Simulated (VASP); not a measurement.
```cif
data_structure
_symmetry_space_group_name_H-M 'P 1'
_symmetry_Int_Tables_number 1
_cell_length_a 2.5116
_cell_length_b 2.5116
_cell_length_c 4.1804
_cell_angle_alpha 90.000
_cell_angle_beta 90.000
_cell_angle_gamma 120.000
_cell_volume 22.84
loop_
_atom_site_label
_atom_site_type_symbol
_atom_site_fract_x
_atom_site_fract_y
_atom_site_fract_z
_atom_site_occupancy
C1 C 0.33333 0.66667 0.06273 1
C2 C 0.66667 0.33333 0.56273 1
C3 C 0.33333 0.66667 0.43727 1
C4 C 0.66667 0.33333 0.93727 1
```

Space group P6₃/mmc.

The calculation used VASP 6.6.1, Kohn-Sham DFT of a periodic cell, PBE, VASP PAW PBE potentials, recommended.

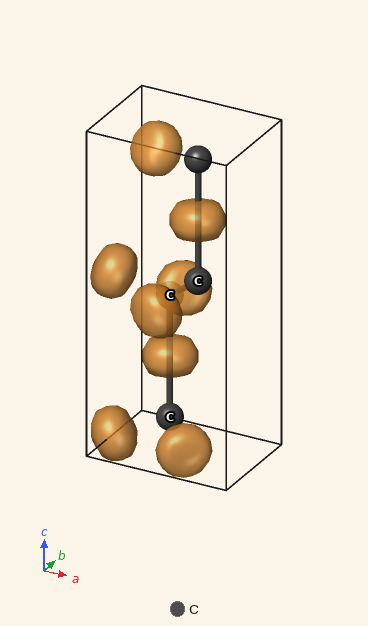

C. Isosurface of the ELF at 0.85 (orange), seen slightly off an axis. Only the valence region is drawn (cores and ρ < 0.01 e/Å³ removed). Sticks mark near contacts.

Core electrons are frozen (PAW), and the valence fields are smoothed inside the atomic spheres.

### Identify the bonds, lone pairs and shells in this picture.

The ELF exceeds this value in eight regions between bonded C–C atoms (shared pairs), counted in one cell of 4 atoms. Regions shared between cells count once.

Values along the shortest contacts:
C–C (1.54 Å): the ELF peaks at about 0.95 between the atoms; a shared electron pair.

### Does the calculation give a band gap?

It is gapped, with a Kohn–Sham gap of 3.3 eV on the k-point mesh (the band edges may lie off the mesh, which would make the gap smaller).

The PBE single point behind this (4 atoms in its input) took 37 s of wall time on one MPI rank of AMD EPYC 7R13 (Zen 3). Launch command: `mpirun -np 1 vasp_std > vasp.out`. The host was shared with other jobs.
